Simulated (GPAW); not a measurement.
# Energy loss in SiC at growing momentum

Moissanite (SiC), space group P6₃mc (No. 186); a = 3.076 Å and c = 5.048 Å. GPAW computed the loss function with PBE in the random-phase approximation, with local fields, on 15 × 15 × 8 k-points and with Lorentzian lines of 0.40 eV full width. Each curve belongs to one momentum that the fast electron hands over, and is widened by a Gaussian of 0.8 eV, much as a spectrometer would do.

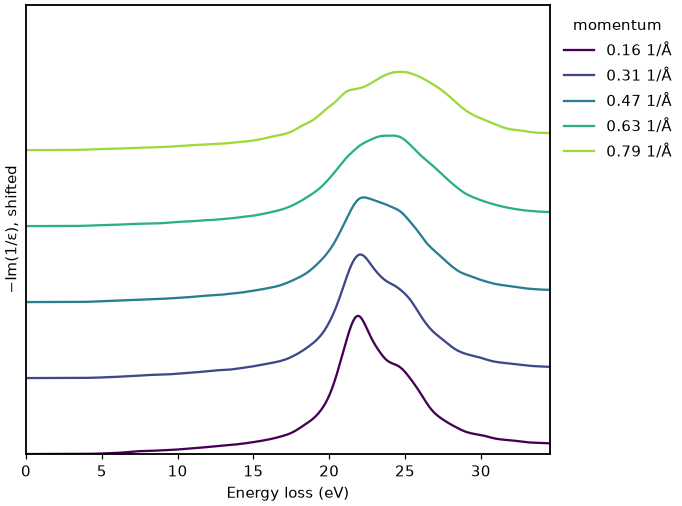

```
momentum (1/Å)  highest point (eV)  its height
          0.16                21.9        3.86
          0.31                22.1        3.45
          0.47                22.3        2.92
          0.63                24.2        2.53
          0.79                24.7        2.19
```

The highest point moves up with momentum, from 21.9 to 24.7 eV. Such a step can come from weight that passes from one maximum to another, rather than from one excitation that shifts. All momenta lie at a right angle to the main axis.

The run also holds a curve at 0.94 1/Å, not shown here. Small ripples in the curves can come from the mesh. SiC occurs in many stackings of the same layers; this is one of them.

Measured cost of this study's runs, whether or not they are used above (GPAW, PBE, SiC, 4 atoms, cutoff 500 eV), all on 1 thread of Arm Neoverse N1, shared host:

| run | k-mesh | local-field cutoff | wall time |
| --- | --- | --- | --- |
| SCF | 12×12×5 | – | 29 s |
| states at fixed density | 15×15×8 | – | 5.2 min |
| loss spectrum | 15×15×8 | 60 eV | 6.1 min |

Each time is that of one step. Some steps read the files of earlier runs, which need not all be listed here.
